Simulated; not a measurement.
# The self-interstitial Al_i (8-fold void) in Al2O3 (R-3c) at charge +1

One charge state (+1) of a self-interstitial in Al2O3 (R-3c), run in a cell of 80 host atoms with 1 Al put in.

Calculated with an electronic-structure code; plane-wave PAW DFT, PBEsol; relaxation and single points of a defect supercell at fixed charge in a uniform background.

### Step 1. Starting point

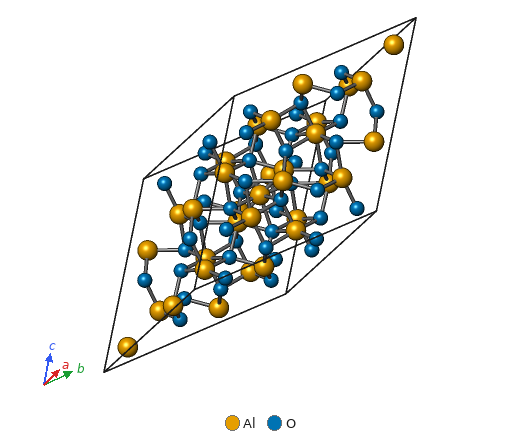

Start, viewed from a free direction; aluminium orange, oxygen blue. Bonds to atoms that aren't drawn are left out.

The cell holds 81 atoms: 33 Al and 48 O. Cell: a = 10.280 Å, b = 10.280 Å, c = 10.280 Å, α = 55.3°, β = 55.3°, γ = 55.3°. It derives from Al2O3 (space group R-3c). Nearest the centre at fractional (0.495, 0.496, 0.009): Al81 at 0.00 Å, Al63 at 1.93 Å, Al12 at 1.93 Å, O47 at 1.93 Å, O10 at 1.93 Å, O59 at 1.98 Å, O28 at 1.99 Å, O75 at 2.04 Å. The cell carries charge +1.

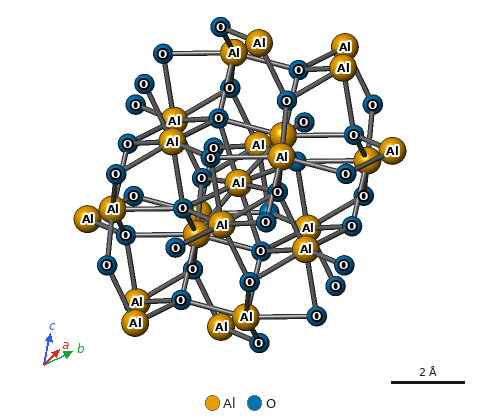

The atoms within 5 Å of the centre.

Structure file:

```xyz
81
Lattice="4.7739 2.7562 8.6765 -4.7739 2.7562 8.6765 0.0000 -5.5124 8.6765" Properties=species:S:1:pos:R:3 pbc="T T T"
Al    0.0000    0.0000    8.4326
Al    0.0000    0.0000   11.0896
Al    0.0000    0.0000    1.9252
Al    0.0000    0.0000    4.5822
O     0.9268   -1.3781    5.4228
O     1.6569    0.1136    7.5920
O    -1.6569   -0.1136    5.4228
O     0.7301    1.4917    5.4228
O    -0.7301   -1.4917    7.5920
O    -0.9268    1.3781    7.5920
Al    0.0000   -2.7562   12.7708
Al    0.0000   -2.7562   15.4279
Al    0.0000   -2.7562    6.2634
Al    0.0000   -2.7562    8.9205
O     0.9268   -4.1343    9.7611
O     1.6569   -2.6426   11.9302
O    -1.6569   -2.8698    9.7611
O     0.7301   -1.2645    9.7611
O    -0.7301   -4.2479   11.9302
O    -0.9268   -1.3781   11.9302
Al   -2.3869    1.3781   12.7708
Al   -2.3869    1.3781   15.4279
Al   -2.3869    1.3781    6.2634
Al   -2.3869    1.3781    8.9205
O    -1.4601    0.0000    9.7611
O    -0.7301    1.4917   11.9302
O    -4.0438    1.2645    9.7611
O    -1.6569    2.8698    9.7611
O    -3.1170   -0.1136   11.9302
O    -3.3137    2.7562   11.9302
Al   -2.3869   -1.3781   17.1091
Al   -2.3869   -1.3781   19.7662
Al   -2.3869   -1.3781   10.6017
Al   -2.3869   -1.3781   13.2588
O    -1.4601   -2.7562   14.0994
O    -0.7301   -1.2645   16.2685
O    -4.0438   -1.4917   14.0994
O    -1.6569    0.1136   14.0994
O    -3.1170   -2.8698   16.2685
O    -3.3137    0.0000   16.2685
Al    2.3869    1.3781   12.7708
Al    2.3869    1.3781   15.4279
Al    2.3869    1.3781    6.2634
Al    2.3869    1.3781    8.9205
O     3.3137    0.0000    9.7611
O     4.0438    1.4917   11.9302
O     0.7301    1.2645    9.7611
O     3.1170    2.8698    9.7611
O     1.6569   -0.1136   11.9302
O     1.4601    2.7562   11.9302
Al    2.3869   -1.3781   17.1091
Al    2.3869   -1.3781   19.7662
Al    2.3869   -1.3781   10.6017
Al    2.3869   -1.3781   13.2588
O     3.3137   -2.7562   14.0994
O     4.0438   -1.2645   16.2685
O     0.7301   -1.4917   14.0994
O     3.1170    0.1136   14.0994
O     1.6569   -2.8698   16.2685
O     1.4601    0.0000   16.2685
Al    0.0000    2.7562   17.1091
Al    0.0000    2.7562   19.7662
Al    0.0000    2.7562   10.6017
Al    0.0000    2.7562   13.2588
O     0.9268    1.3781   14.0994
O     1.6569    2.8698   16.2685
O    -1.6569    2.6426   14.0994
O     0.7301    4.2479   14.0994
O    -0.7301    1.2645   16.2685
O    -0.9268    4.1343   16.2685
Al    0.0000    0.0000   21.4474
Al    0.0000    0.0000   24.1045
Al    0.0000    0.0000   14.9400
Al    0.0000    0.0000   17.5970
O     0.9268   -1.3781   18.4376
O     1.6569    0.1136   20.6068
O    -1.6569   -0.1136   18.4376
O     0.7301    1.4917   18.4376
O    -0.7301   -1.4917   20.6068
O    -0.9268    1.3781   20.6068
Al   -0.0052    2.6798    8.6765
```

Known beforehand: the electronic dielectric constant, (3.30, 3.30, 3.26), and the static one, (9.72, 9.72, 11.81), computed on the host (DFPT, PBEsol).

The cell's shortest repeat is 9.5 Å.

### Step 2. Relaxing the atoms, PBEsol

Each atom starts 0.05 Å or so off its site in a random direction. Forces are taken at one point at (¼, ¼, ¼). The cell holds 1 electron fewer than the neutral one, with a uniform background that keeps it neutral on the whole.

Input file qp1.relax/input.yaml:

```yaml
crystal:
  lattice:
    - [2.38693371, 1.37809682, 4.33826903]
    - [-2.38693371, 1.37809682, 4.33826903]
    - [0.0, -2.75619364, 4.33826903]
  atoms:
    - { symbol: Al, position: [0.64792089, 0.64792089, 0.64792089] }
    - { symbol: Al, position: [0.85207911, 0.85207911, 0.85207911] }
    - { symbol: Al, position: [0.14792089, 0.14792089, 0.14792089] }
    - { symbol: Al, position: [0.35207911, 0.35207911, 0.35207911] }
    - { symbol: O, position: [0.44414023, 0.05585977, 0.75] }
    - { symbol: O, position: [0.94414023, 0.25, 0.55585977] }
    - { symbol: O, position: [0.05585977, 0.75, 0.44414023] }
    - { symbol: O, position: [0.75, 0.44414023, 0.05585977] }
    - { symbol: O, position: [0.25, 0.55585977, 0.94414023] }
    - { symbol: O, position: [0.55585977, 0.94414023, 0.25] }
  supercell: [2, 2, 2]
  defects:
    - { interstitial: { symbol: Al, position: [0.494839, 0.495925, 0.009237] } }
total_charge: 1
basis:
  ecutwfc: 420
  xc_grid: 2
hamiltonian:
  xc: pbesol
kpoints:
  mp_grid: { grid: [1, 1, 1], shift: [0.25, 0.25, 0.25] }
scf:
  occupations: { method: fixed }
  max_iter: 60
output:
  forces: true
  charged_corrections: { epsilon: [3.3, 3.3, 3.26], static_epsilon: [9.72, 9.72, 11.81] }
relax:
  f_tol: 0.02
  max_steps: 80
  random_displacement: { amplitude: 0.05, seed: 5294 }
checkpoint:
  write: "../qp1.relax.run"
  compress: false
  write_wavefunctions: true
  write_every: 100000
```

Command:

```console
$ dft run input.yaml --threads 8 --pin off --max-ram 22609MiB --backend cpu --events-out ev --progress --plain --runs-dir out
```

Numbers of over 12 decimals in the logs are rounded to 6 here.

Output:

```text
[... repeated set-up lines and file paths are left out, and long positions are rounded to six places ...]
Engine: dft, aarch64-unknown-linux-gnu
Pseudopotentials: kind: paw
Pseudopotential: Al, paw, valence charge 3, recommended cutoff 420 eV (normal), Al.paw
Pseudopotential: O, paw, valence charge 6, recommended cutoff 420 eV (normal), O.paw
Functional definition: PBEsol
  exchange = pbesol_x
  correlation = pbesol_c
Crystal: 81 atoms, lattice volume = 684.980 Å³
Basis set: ecut = 420 eV, 13367 PW (Γ), exchange–correlation on 144×144×144 points (8 copies of the dense FFT grid, shifted against one another)
Bands: 274, of which v1, the nominal top of the filled ones, is band 193 counted from 1 (192 counted from 0)
Symmetry: 1 space group operations
k-points: 1
Non-local potential: Al, projectors of the file, l = 0: 2, l = 1: 2, l = 2: 1
Non-local potential: O, projectors of the file, l = 0: 2, l = 1: 2, l = 2: 1
PAW form: soft (Blöchl's): semilocal exchange-correlation on the pseudo side does not see the compensation charge
PAW frozen core: Al, regenerated for the run's functional, and the local potential with it (the file was generated under x = pbe(κ = 0.804, μ = 0.219515), c = pbe(β = 0.066725))
PAW frozen core: O, regenerated for the run's functional, and the local potential with it (the file was generated under x = pbe(κ = 0.804, μ = 0.219515), c = pbe(β = 0.066725))
PAW one-centre angular grid: Al, 110 points (default); XC on 64 Gauss nodes
PAW one-centre angular grid: O, 110 points (default); XC on 64 Gauss nodes
Initial density: superposition of atomic densities (neutral atoms scaled as one to the charged cell's electrons: chi_scale 0, normalization atom), corrected by the library's trained network
Initial wavefunctions: pseudopotential atomic-orbital guess
Functional: x = pbesol(κ = 0.804, μ = 0.123457), c = pbesol(β = 0.046)
SCF iter   1: F=—  HF=-44350.734960 eV  |F-HF|=—  |Δ(HF+E_count)|=         —  Δρ=1.17e-2  dr2=8.80e-1  ethr=1.77e-3  ⟨swp⟩=5.0  Hψ=882  notcnv=0  defer=79
preconditioner: auto → Resta (q_TF=auto, 2.480 Å⁻¹)  ε∞=3.6  [insulator: Δε(μ)=1.243 eV  Ē_g=17.333 eV  n_scr=174 (ndim 8)  ℏωp=27.9 eV  f_vac=0.000  ε∞_Penn≈3.6]
SCF iter   2: F=—  HF=-44350.529729 eV  |F-HF|=—  |Δ(HF+E_count)|=   2.05e-1  Δρ=4.26e-3  dr2=1.26e-1  ethr=2.28e-4  ⟨swp⟩=3.0  Hψ=384  notcnv=0  defer=79
SCF iter   3: F=—  HF=-44350.518253 eV  |F-HF|=—  |Δ(HF+E_count)|=   1.15e-2  Δρ=2.47e-3  dr2=4.48e-2  ethr=3.27e-5  ⟨swp⟩=3.0  Hψ=393  notcnv=0  defer=79
SCF iter   4: F=—  HF=-44350.512651 eV  |F-HF|=—  |Δ(HF+E_count)|=   5.60e-3  Δρ=9.21e-4  dr2=4.39e-3  ethr=1.16e-5  ⟨swp⟩=3.0  Hψ=202  notcnv=0  defer=79
SCF iter   5: F=—  HF=-44350.512578 eV  |F-HF|=—  |Δ(HF+E_count)|=   7.30e-5  Δρ=2.79e-4  dr2=4.44e-4  ethr=1.14e-6  ⟨swp⟩=2.0  Hψ=421  notcnv=0  defer=79
SCF iter   6: F=—  HF=-44350.512509 eV  |F-HF|=—  |Δ(HF+E_count)|=   6.92e-5  Δρ=7.60e-5  dr2=3.67e-5  ethr=1.15e-7  ⟨swp⟩=2.0  Hψ=391  notcnv=0  defer=79
SCF iter   7: F=-44350.512504 eV  HF=-44350.512505 eV  |F-HF|=3.41e-7  |Δ(HF+E_count)|=   3.69e-6  Δρ=2.88e-5  dr2=4.11e-6  ethr=2.59e-9  ⟨swp⟩=4.0  Hψ=809  notcnv=0
SCF 1 converged in 7 iterations: F = -44350.512504 eV  dr2 = 4.11e-6
  greatest PAW one-centre occupation: 0.874 electrons in one spin orbital (limit 2), on the O atom at site 9 (counted from 0), in its partial waves of l = 0
relax step   1: F+E_penalty+E_count = -44350.51250447 eV  Δ(F+E_penalty+E_count) = +0.000e0 eV  max|allowed force component| = 1.435e1 eV/Å  Δτ_max = 0.0000 Å  (7 SCF iters, dr2 threshold 1.00e-5 eV, accepted)
[... the SCF cycles and remarks between the steps are left out from here to the last step ...]
relax step   2: F+E_penalty+E_count = -44355.17073867 eV  Δ(F+E_penalty+E_count) = -4.658e0 eV  max|allowed force component| = 6.475e0 eV/Å  Δτ_max = 0.1687 Å  (7 SCF iters, dr2 threshold 1.00e-4 eV, accepted)
relax step   3: F+E_penalty+E_count = -44357.63837381 eV  Δ(F+E_penalty+E_count) = -2.468e0 eV  max|allowed force component| = 1.423e0 eV/Å  Δτ_max = 0.2000 Å  (6 SCF iters, dr2 threshold 1.00e-4 eV, accepted)
relax step   4: F+E_penalty+E_count = -44357.97417602 eV  Δ(F+E_penalty+E_count) = -3.358e-1 eV  max|allowed force component| = 3.880e-1 eV/Å  Δτ_max = 0.2000 Å  (6 SCF iters, dr2 threshold 1.00e-4 eV, accepted)
relax step   5: F+E_penalty+E_count = -44358.05325550 eV  Δ(F+E_penalty+E_count) = -7.908e-2 eV  max|allowed force component| = 6.986e-2 eV/Å  Δτ_max = 0.0465 Å  (5 SCF iters, dr2 threshold 9.41e-6 eV, accepted)
relax step   6: F+E_penalty+E_count = -44358.05663833 eV  Δ(F+E_penalty+E_count) = -3.383e-3 eV  max|allowed force component| = 2.708e-2 eV/Å  Δτ_max = 0.0072 Å  (6 SCF iters, accepted)
SCF iter   1: F=—  HF=-44358.056653 eV  |F-HF|=—  |Δ(HF+E_count)|=         —  Δρ=1.87e-4  dr2=2.56e-4  ethr=5.98e-7  ⟨swp⟩=4.0  Hψ=536  notcnv=0  defer=79
SCF iter   2: F=—  HF=-44358.056575 eV  |F-HF|=—  |Δ(HF+E_count)|=   7.81e-5  Δρ=9.82e-5  dr2=6.76e-5  ethr=6.64e-8  ⟨swp⟩=2.0  Hψ=283  notcnv=0  defer=75
SCF iter   3: F=—  HF=-44358.057044 eV  |F-HF|=—  |Δ(HF+E_count)|=   4.68e-4  Δρ=2.68e-5  dr2=3.42e-6  ethr=1.75e-8  ⟨swp⟩=2.0  Hψ=344  notcnv=0  defer=75
SCF iter   4: F=—  HF=-44358.057043 eV  |F-HF|=—  |Δ(HF+E_count)|=   8.42e-7  Δρ=8.54e-6  dr2=3.00e-7  ethr=8.87e-10  ⟨swp⟩=2.0  Hψ=392  notcnv=0  defer=75
SCF iter   5: F=-44358.057043 eV  HF=-44358.057043 eV  |F-HF|=4.42e-9  |Δ(HF+E_count)|=   4.66e-8  Δρ=1.53e-6  dr2=1.39e-8  ethr=2.59e-11  ⟨swp⟩=4.0  Hψ=770  notcnv=0
SCF 7 converged in 5 iterations: F = -44358.057043 eV  dr2 = 1.39e-8
relax step   7: F+E_penalty+E_count = -44358.05704286 eV  Δ(F+E_penalty+E_count) = -4.045e-4 eV  max|allowed force component| = 3.574e-3 eV/Å  Δτ_max = 0.0025 Å  (5 SCF iters, accepted)
NSCF: frozen V_eff on 1 k-points
the band table was solved once a step of the walk had ended and its energy, with any forces and stress, was formed, with the checks that follow a solve (1434 applications of the Hamiltonian). They found nothing against the state; [...]
SCF converged after 5 iterations
Free energy (F): -44358.057043 eV
Harris-Foulkes:  -44358.057043 eV  (|F-HF|=4.42e-9)
Internal energy: -44358.057043 eV  (E = F + TS)
E sigma→0 (E₀):  -44358.057043 eV
Fermi energy:    13.894345 eV
--- Per-component energies (eV) ---
  E_band       = 545.036965
  E_kinetic    = 9472.679402
  E_local      = -15785.119047  (includes V_loc(G=0)·N_el)
  E_nonlocal   = 2625.999907
  E_hartree    = 5838.533989
  E_xc         = -4891.831450
  E_vxc        = -5577.147799  (∫ρ·V_xc dr)
  E_paw        = -22349.233521  (= ΣΔE_a)
  E_vpaw       = -1868.560669  (= ΣTr[D̂ρ^β])
  E_aug_tail   = 0.120634  (compensation charges beyond the density's cutoff)
  E_ewald      = -19271.532365
  E_core_change = 2.325407  (= ΣΔE_core)
  E_smearing   = -0.000000  (= −TS)
  E_closure    = -0.000000  (closes the sum)
  E_deformation_potential = 18.944538  (in the stress; not in F)
  Σ components = -44358.057043   (vs F -44358.057043, Δ=0.00e0)
--- Forces (eV/Å), atoms counted from 1 ---
  atom   1  Al    -0.00159291     0.00143371    -0.00291746
  atom   2  Al     0.00018788    -0.00081162     0.00081687
  [... 7 atoms left out ...]
  atom  10  O     -0.00010575    -0.00164062     0.00117000
  [... 1 atom left out ...]
  atom  12  Al     0.00113916    -0.00031197     0.00350117
  [... 15 atoms left out ...]
  atom  28  O     -0.00013147    -0.00043398     0.00034186
  [... 7 atoms left out ...]
  atom  36  O     -0.00125105    -0.00081616     0.00042692
  [... 10 atoms left out ...]
  atom  47  O      0.00324404     0.00030481    -0.00054255
  [... 11 atoms left out ...]
  atom  59  O     -0.00008581     0.00125979    -0.00061633
  [... 3 atoms left out ...]
  atom  63  Al    -0.00045073     0.00041920    -0.00326958
  [... 11 atoms left out ...]
  atom  75  O     -0.00070152     0.00214032    -0.00036343
  [... 5 atoms left out ...]
  atom  81  Al    -0.00120524     0.00057137     0.00020536
  max |Σ_I F_I| component: 1.61e-5 eV/Å
--- Charged-cell corrections in eV (Makov–Payne, q = +1.000 e, ε = [9.720, 9.720, 11.810]) ---
  F (periodic)     = -44358.057043  (uncorrected; the corrections below are reported, never added to it)
  E_corr1          = +0.227441  (monopole, q²α_M/2ε̄L, of the cell on which ε is isotropic)
  F Makov-Payne    = -44357.829602  (F + E_corr1; no measured alignment; for a localised charge, not one spread in a band: unchecked)
  no potential alignment in this run, which stands beside a crystal: run the host's input off dft write-host-input, and read the two finished runs by dft place-levels (neither reads a slab, a wire or a sheet, whose cell leaves a vacuum)
--- Band table (eV) ---
  k-point 0: bands = ["-11.5683", "-10.9796", "-10.6169", "-10.4469", [... 266 left out ...] "20.7523", "20.7524", "20.7985", "20.8540"]
--- Relaxed structure (7 steps of the walk, 7 accepted, 0 SCFs on fresh bases) ---
  F+E_penalty+E_count = -44358.05704286 eV   max|allowed force component| = 3.574e-3 eV/Å
  atoms:
    - { symbol: Al, position: [0.318246, 0.317324, 0.332495] }
    - { symbol: Al, position: [0.424538, 0.426594, 0.428225] }
    [... 7 atoms left out ...]
    - { symbol: O, position: [0.295034, 0.463993, 0.115954] }
    [... 1 atom left out ...]
    - { symbol: Al, position: [0.410521, 0.410270, 0.910638] }
    [... 15 atoms left out ...]
    - { symbol: O, position: [0.383934, 0.704492, 0.035614] }
    [... 7 atoms left out ...]
    - { symbol: O, position: [0.464296, 0.615579, 0.795122] }
    [... 10 atoms left out ...]
    - { symbol: O, position: [0.535497, 0.383661, 0.204892] }
    [... 11 atoms left out ...]
    - { symbol: O, position: [0.615878, 0.294727, 0.964402] }
    [... 3 atoms left out ...]
    - { symbol: Al, position: [0.589270, 0.588975, 0.089369] }
    [... 11 atoms left out ...]
    - { symbol: O, position: [0.704775, 0.535220, 0.884054] }
    [... 5 atoms left out ...]
    - { symbol: Al, position: [0.499906, 0.499602, 1.1349852812536643e-5] }
```

Wall time 39 s (8 threads of Arm Neoverse V2, shared host); peak memory 1.4 GiB.

The steps of the relaxation:

```csv
step,energy less that of the first step (eV),largest force component (eV/Å)
1,0.0000,14.3537
2,-4.6582,6.4747
3,-7.1259,1.4226
4,-7.4617,0.3880
5,-7.5408,0.0699
6,-7.5441,0.0271
7,-7.5445,0.0036
```

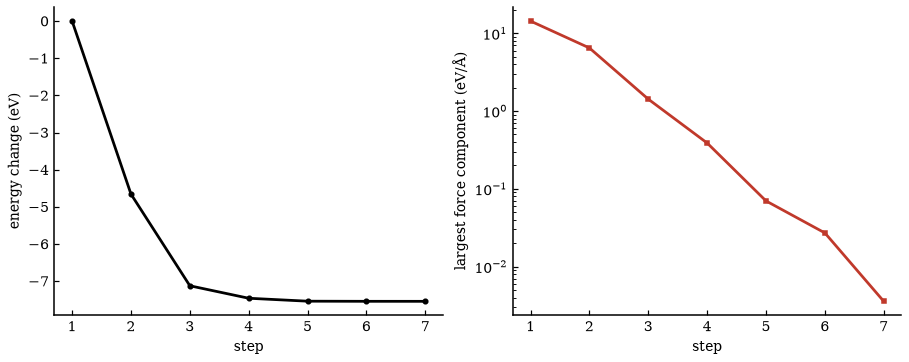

Energy and largest force along the relaxation.

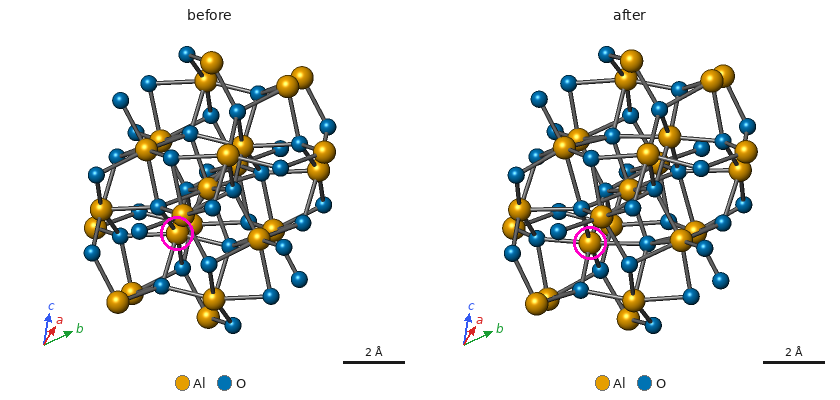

Before and after: the atoms that start within 5 Å of the centre. Al12, which moves most, is ringed if it is among them.

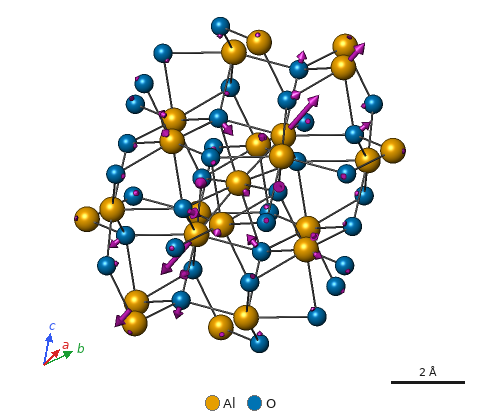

Displacements in the relaxation from the typed sites near the centre, exaggerated, the mean shift taken out; the longest in the cell stands for 0.40 Å.

The atoms that moved most (Å, from the sites as typed, ahead of the random displacement, the mean shift of all atoms taken out):

```csv
atom,dx,dy,dz,length
Al12,0.000,-0.001,-0.401,0.401
Al63,0.000,-0.001,0.401,0.401
Al11,0.000,-0.001,-0.210,0.210
Al64,0.000,-0.001,0.210,0.210
O36,0.006,-0.142,0.004,0.142
O75,-0.119,-0.077,-0.004,0.142
O28,0.125,-0.066,-0.004,0.141
O10,0.119,0.075,0.004,0.141
```

The largest force component ends at 0.0036 eV/Å, within the tolerance of 0.02 eV/Å. The energy fell by 7.54 eV, counted from the randomly displaced start.

Neighbours of Al81 at the end:

```csv
atom,distance (Å)
O47,1.875
O59,1.875
O75,1.875
O10,1.875
O28,1.875
O36,1.875
Al12,2.326
Al63,2.326
```

(Part 1 of 2 ends here.)

[Logs are printed without paths, hosts, clocks, repeated set-up lines and the standing remarks that a program may print on its own settings, such as how far it seeks lower states.]

[Hosts, paths, dates, database ids (printed as entryN), source tags and the programs' standing remarks are cut or masked in the printed files.]

[A defect's name tells the site on which it was built; relaxed atoms can leave that site.]

[For some hosts the program warned that the k-mesh of the response run may be too coarse for force constants and the static dielectric constant; such warnings are not shown here.]
